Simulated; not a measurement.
# Geometry relaxation, with input and output: HCl

The run: geometry relaxation of HCl. Method and program: RKS PBE0-D4/def2-TZVP.

Figures and captions count atoms from 1; the log counts them from 0 in places.

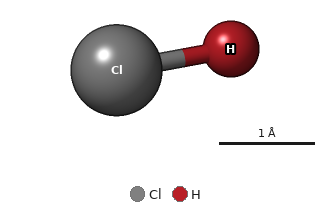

Figure 1. The starting structure (ball-and-stick view, seen at a tilt).

## Results in brief

```tsv
quantity	value
outcome	converged
total energy	−12535.3211 eV
mean-field energy	−12535.3165 eV
dispersion energy	−0.0046 eV
SCF solution under orbital rotations	stable
largest force (length of the vector) at the end	0.007 eV/Å
dipole moment	1.26 D
hardware	4 threads of Arm Neoverse V2, 23 GiB of memory available, shared host
peak memory	0.45 GiB
```

## Input file
```yaml
crystal:
  periodic: [false, false, false]
  atoms:
    - {symbol: Cl, position_ang: [1.907162, -1.601019, -1.492295]}
    - {symbol: H, position_ang: [1.087301, -0.988112, -0.694610]}
basis:
  gaussian: {orbitals: def2-TZVP}
hamiltonian: {xc: pbe0, dispersion: d4}
relax: {f_tol: 0.005, max_steps: 200}
```

Command:
```bash
dft run in.yaml --threads 4 --pin off --events-out ev --progress --plain --max-ram 9574MiB
```

## What the program printed
```
Functional definition: PBE0
  name "PBE0"
  cite "Adamo & Barone, J. Chem. Phys. 110, 6158 (1999) doi:10.1063/1.478522"
  cite "Perdew, Burke & Ernzerhof, Phys. Rev. Lett. 77, 3865 (1996) doi:10.1103/PhysRevLett.77.3865"
  parent pbe
  parameter a = 0.25
  parameter kappa = 0.804
  parameter beta = 0.06672455060314922
  exchange = (1 - a)*pbe_x(kappa = kappa, mu = beta*pi^2/3) + a*exact_x
  correlation = pbe_c(beta = beta)
312 factors; their error is unknown
mean field evaluation 1: about -12535.0521 eV, gradient 9.4e0 eV
mean field evaluation 2: about -12535.1294 eV, gradient 8.8e0 eV
mean field evaluation 4: about -12535.2722 eV, gradient 2.3e-1 eV
mean field evaluation 8: about -12535.3109 eV, gradient 6.0e-4 eV
mean field -12535.31087312 eV, -460.6641778484 hartree, gradient 4.2e-5 eV, S^2 0.000000; 0 other end points of the search recorded, 0 dependent functions left out
the calculation of the forces begins
reference -12535.31088857 eV, -460.6641784160 hartree; 9, 9 occupied and 34, 34 virtual orbitals, 312 factors
relax step   1: F+E_penalty+E_count = -12535.31546574 eV  Δ(F+E_penalty+E_count) = +0.000e0 eV  max|allowed force component| = 3.667e-1 eV/Å  Δτ_max = 0.0000 Å  (20 SCF iters, accepted)
these checks for a lower state are left out or cut short: starts, cluster_reference, orbital_swaps, neighbouring_geometries, increment
312 factors; their error is unknown
mean field evaluation 16: about -12535.3156 eV, gradient 9.3e-6 eV
mean field -12535.31555741 eV, -460.6643499928 hartree, gradient 9.6e-6 eV, S^2 0.000000; 0 other end points of the search recorded, 0 dependent functions left out
the calculation of the forces begins
reference -12535.31557280 eV, -460.6643505582 hartree; 9, 9 occupied and 34, 34 virtual orbitals, 312 factors
relax step   2: F+E_penalty+E_count = -12535.32014122 eV  Δ(F+E_penalty+E_count) = -4.675e-3 eV  max|allowed force component| = 1.500e-1 eV/Å  Δτ_max = 0.0057 Å  (25 SCF iters, accepted)
these checks for a lower state are left out or cut short: starts, cluster_reference, orbital_swaps, neighbouring_geometries, increment
312 factors; their error is unknown
mean field -12535.31645772 eV, -460.6643830787 hartree, gradient 1.0e-5 eV, S^2 0.000000; 0 other end points of the search recorded, 0 dependent functions left out
the calculation of the forces begins
reference -12535.31647307 eV, -460.6643836425 hartree; 9, 9 occupied and 34, 34 virtual orbitals, 312 factors
relax step   3: F+E_penalty+E_count = -12535.32103545 eV  Δ(F+E_penalty+E_count) = -8.942e-4 eV  max|allowed force component| = 4.735e-3 eV/Å  Δτ_max = 0.0039 Å  (25 SCF iters, accepted)
312 factors; their error is unknown
mean field evaluation 32: about -12535.1429 eV, gradient 8.7e0 eV
```

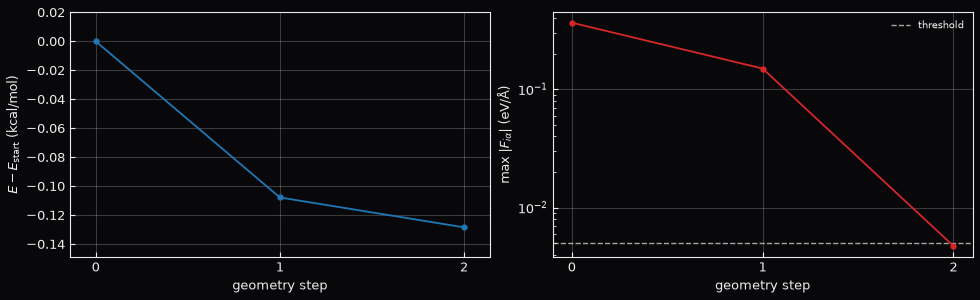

Figure 2. Progress of the relaxation, step by step (the first geometry is step 0 here and step 1 in the log). Over 2 geometry steps the energy falls by 0.13 kcal/mol. The largest force component goes from 0.37 to 0.0047 eV/Å. The largest moves after the best rigid fit, 0.010 Å, are those of Cl1 and H2. Largest moves by element: H 0.010 Å, Cl 0.010 Å. Among the contacts that change: Cl1–H2 1.298 → 1.279 Å. (Atoms are counted from 1 in the order of the input.)

```
mean field -12535.31645772 eV, -460.6643830787 hartree, gradient 1.0e-5 eV, S^2 0.000000; 1 other end points of the search recorded, 0 dependent functions left out
the calculation of the forces begins
reference -12535.31647307 eV, -460.6643836425 hartree; 9, 9 occupied and 34, 34 virtual orbitals, 312 factors
Total energy: -12535.32105079 eV, -460.6645518708 hartree
Atom 0 at     1.901128    -1.596508    -1.486424 Å, force     0.004735    -0.003540    -0.004607 eV/Å
Atom 1 at     1.093335    -0.992623    -0.700481 Å, force    -0.004735     0.003540     0.004607 eV/Å
Dipole moment:    -0.165879     0.124007     0.161392 e Å
```

## Trajectory as extended XYZ (Å, eV, eV/Å), 3 frames, from step=1 to step=3
```
2
Properties=species:S:1:pos:R:3:forces:R:3 step=1 energy=-12535.31547
Cl    1.9072   -1.6010   -1.4923   -0.3667   0.2741   0.3567
H     1.0873   -0.9881   -0.6946    0.3667  -0.2741  -0.3567
2
Properties=species:S:1:pos:R:3:forces:R:3 step=2 energy=-12535.32014
Cl    1.9036   -1.5983   -1.4888   -0.1500   0.1122   0.1460
H     1.0909   -0.9908   -0.6981    0.1500  -0.1122  -0.1460
2
Properties=species:S:1:pos:R:3:forces:R:3 step=3 energy=-12535.32104
Cl    1.9011   -1.5965   -1.4864    0.0047  -0.0035  -0.0046
H     1.0933   -0.9926   -0.7005   -0.0047   0.0035   0.0046
```

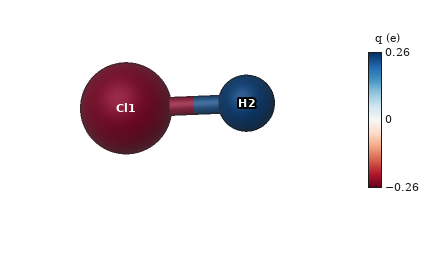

Figure 3. Mulliken charges, as the colour of each atom (ball-and-stick view, seen at a tilt; atoms are numbered from 1 in the order of the input). By element: Cl −0.25 and H +0.25 e.

Time and hardware: the PBE0-D4/def2-TZVP relaxation behind this (2 atoms in its input) needed 0.45 s of wall time on 4 threads of Arm Neoverse V2. The machine was shared with other jobs. The program was a development build.
